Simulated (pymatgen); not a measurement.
# X-ray and neutron powder patterns of Ca₂Sb

Ca₂Sb, tetragonal, space group I4/mmm (No. 139); a = 4.757 Å and c = 16.786 Å (computed by DFT). Both patterns were computed from this one structure by kinematic theory, for Cu Kα radiation (1.5418 Å) and neutrons of 1.909 Å (nuclear scattering alone). The axis Q = 4π sin θ/λ doesn’t depend on the wavelength, so lines of the same planes stand at the same place.

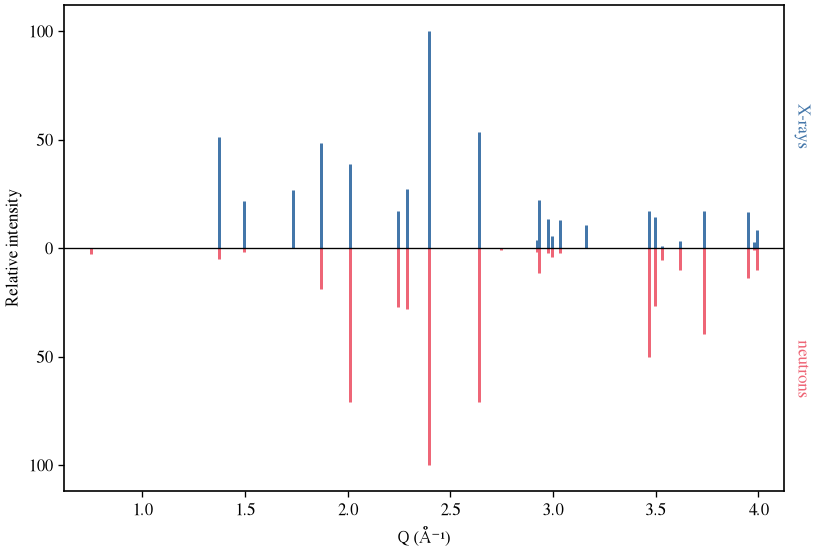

(114), at d = 2.624 Å, is the strongest line with both in the range shown. (206) goes from 17 % with X-rays to 50 % with neutrons. (101) goes from 51 % with X-rays to 5 % with neutrons. X-rays scatter from electrons, so Sb with 51 of them outweighs Ca with 20, and the atoms' scattering falls off towards high Q. Neutrons scatter from nuclei, without such a fall-off, and with scattering lengths that have nothing to do with the number of electrons: 5.6 fm for Sb and 4.7 fm for Ca. The X-ray pattern was computed with B factors of 0.2 to 0.3 Å², the neutron pattern with the atoms at rest. Both patterns are scaled to their strongest line in the range shown; lines under about 0.5 % are missing. The run says nothing on whether this crystal structure is the stable one.

What the underlying runs cost (pymatgen, Ca2Sb), all on 1 thread of Arm Neoverse V2, shared host:

| run | wall time |
| --- | --- |
| X-ray powder pattern | 1.5 s |
| neutron powder pattern | 1.3 s |
